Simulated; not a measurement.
# C on the O site in BaO: how the atoms around it move

C on the O site in BaO, a crystal with space group Fm3̄m: charge state −2, in a supercell of 54 atoms. The atoms were relaxed with r²SCAN.

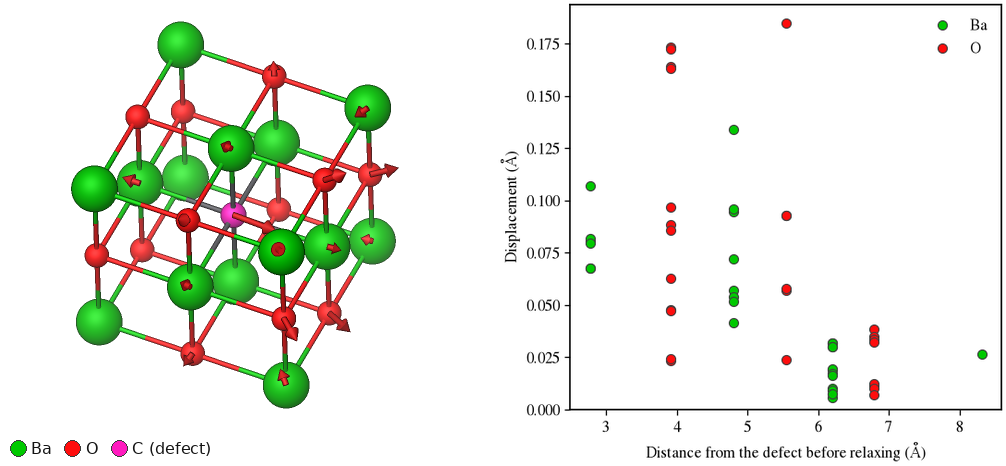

Left: the surroundings of the defect before relaxing, with arrows 5 times as long as the displacements. Right: how far each other atom moves.

The nearest neighbours of the C atom are six Ba. Some of them move toward it and others away: Ba from 2.77 Å to 2.58–3.15 Å. Most of their motion is sideways. C itself leaves the site's centre by 0.28 Å. The largest displacement of another atom is 0.18 Å; beyond 5.9 Å, half the shortest distance between a defect and its periodic image, no atom moves by more than 0.04 Å.

The run (relaxation of atoms, r2SCAN, Ba27CO26, 54 atoms, charge -2, k-mesh 1×1×1, cutoff 500 eV) took 7.2 min on 4 threads of Arm Neoverse V1, shared host.
